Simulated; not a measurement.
# Travelling and decaying states in NH₄Br

NH₄Br, cubic, space group P4̄3m (No. 215), a = 4.000 Å. The states were computed for this cell by PBE. Shown are waves along the normal of the (001) plane, without any component across it: on the right those that travel, on the left how fast the others decay. Energies count from the highest filled level.

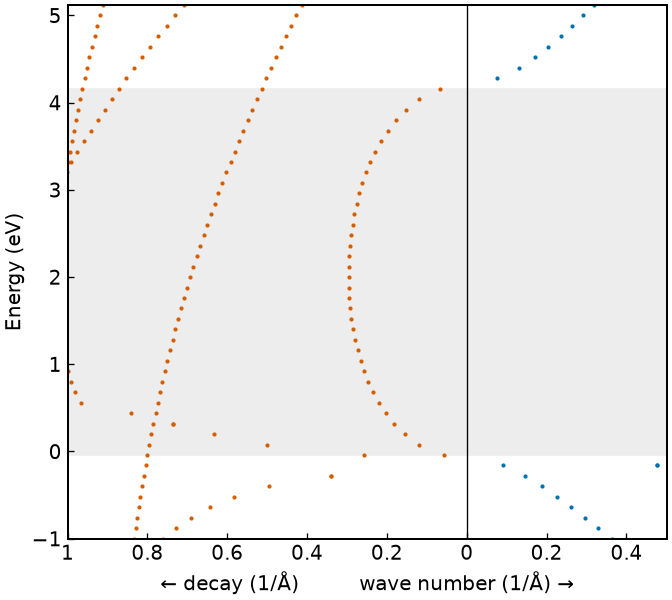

In the shaded range no wave travels along this direction; there every state dies off. The slowest one falls off by a factor e over 3.4 Å where it decays the fastest, 2.0 eV above the lower edge of that range. The chance to tunnel goes with the square of the amplitude: a layer 2.0 nm thick passes of the order of exp(−2 × 0.30 × 20) = 7 × 10⁻⁶ of the waves at that energy. PBE makes the gap too small as a rule, and with it the decay. The run says nothing on whether this crystal structure is the stable one.

Run time: 60 s on 2 threads of AMD EPYC 7R43 (Zen 3), shared host (SCF and transmission, PBE, H4BrN, 6 atoms, k-mesh 6×6×6, cutoff 420 eV).
